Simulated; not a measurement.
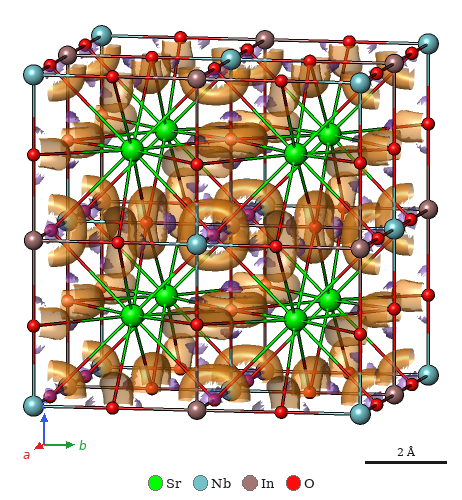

Figure 1: Sr2NbInO6. Density of the crystal less the densities of its Sr sublattice and of the rest (Nb, In and O), each computed alone with the atoms in place (the rest with spin, the Sr sublattice without): orange surfaces at +0.04 and purple ones at −0.04 e/Å³, in the conventional cell seen slightly off an axis (the regions close to the nuclei are left out). Cores are masked to 1.0 Å (Sr), 1.0 Å (Nb), 0.9 Å (In) and 0.6 Å (O).

Space group Fm-3m; not relaxed (largest force 0.5 eV/Å); the calculation finds a residual pressure of about −2 GPa at this fixed cell. The cell comes from a database of computed structures, not from a measurement.

Theory: DFT PBE, scalar-relativistic, plane waves, PAW.

Core electrons are frozen (PAW), so the fields are smoothed inside the atomic spheres.

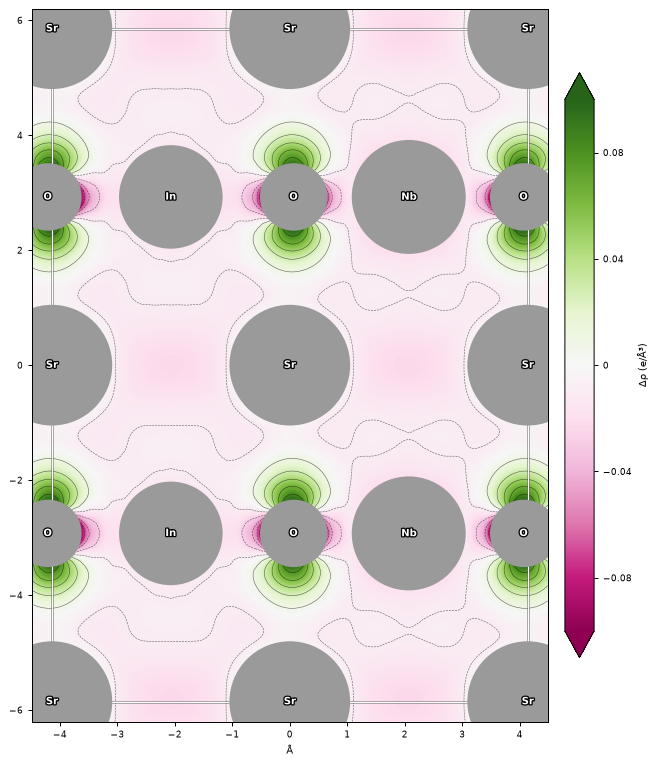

The same field as a map on the (011) plane of the conventional cell, with grey discs over the atomic cores.

What does the difference density show?

Over the whole cell, outside the masked cores, the largest gain lies at the edge of the masked core of O, and the largest loss lies at the edge of the masked core of O.
- About 0.5 e is rearranged for each Sr atom.
- By Bader's partition Sr carries +1.62 e, so it gives electrons to the rest.

How much energy binds the Sr sublattice to the rest, with both frozen?

E(crystal) − E(Sr sublattice) − E(rest) is −9.4 eV for each Sr atom (negative: bound). The references are the frozen sublattices, not the elements, so this isn't a formation energy. A moment in a sublattice run without spin would make it less negative.

Timing: 3 timed runs behind this (inputs of 2 to 10 atoms) took 4.7 to 60 s of wall time each, on 2 threads of Arm Neoverse N1. Launch command: `dft run input.yaml --threads 2 --pin off --max-ram 4096MiB --backend cpu --events-out ev --progress --plain --runs-dir out`. The hosts were shared with other jobs. The program was a development build.
